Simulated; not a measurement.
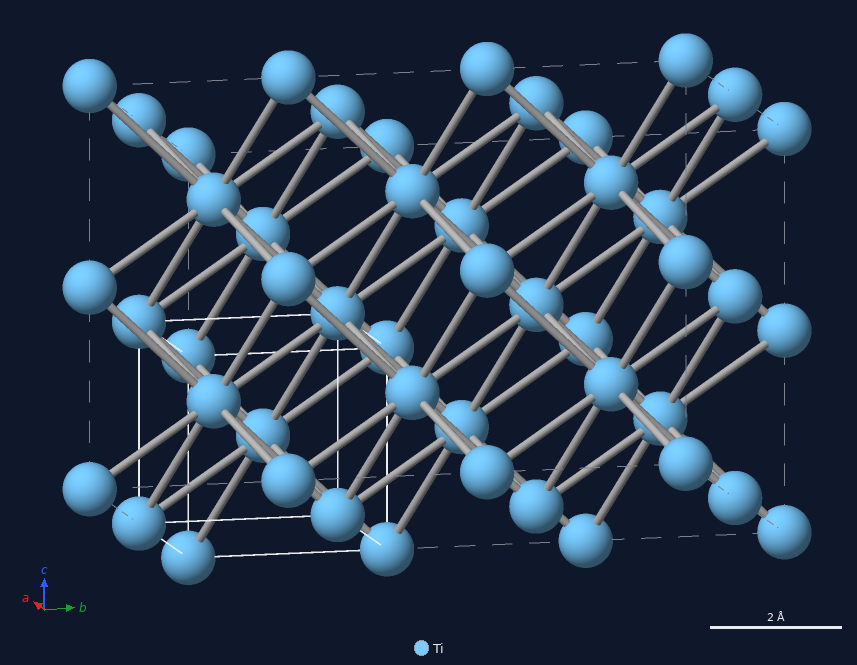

The image is a ball-and-stick drawing of a crystal, viewed from a general direction. Shown are 2×3×2 repeats of the conventional unit cell, one of them outlined in solid lines. Cell: a = 3.132 Å, b = 3.132 Å, c = 3.132 Å, α = 90.00°, β = 90.00°, γ = 90.00°.

Explain the picture.

The element is titanium. The space group is Im-3m (No. 229); the lattice is body-centred cubic. Prototype: body-centred cubic (W type). The cell holds two atoms. Ti is coordinated by eight Ti in a cubic arrangement at about 2.7 Å. Not all metal-metal contacts are counted. The bonds build a three-dimensional framework.

The structure comes from a measured structure from the Crystallography Open Database. The cell was then strained or its atoms displaced on purpose. It went into a calculation with the program.

At this level of theory the cell isn't at rest (compressed, at 5 GPa), so its distances can differ from those at equilibrium, the more so the softer the solid.

The LDA elastic-constant run behind this took 27 s on one thread of AMD EPYC 9R45 (Zen 5), with a peak memory of 0.58 GiB. Launch command: `dft run input.yaml --threads 1 --pin off --max-ram 3072MiB --backend cpu --events-out ev --progress --plain --runs-dir out`. The host was shared, so the time is rough. The program was a development build.
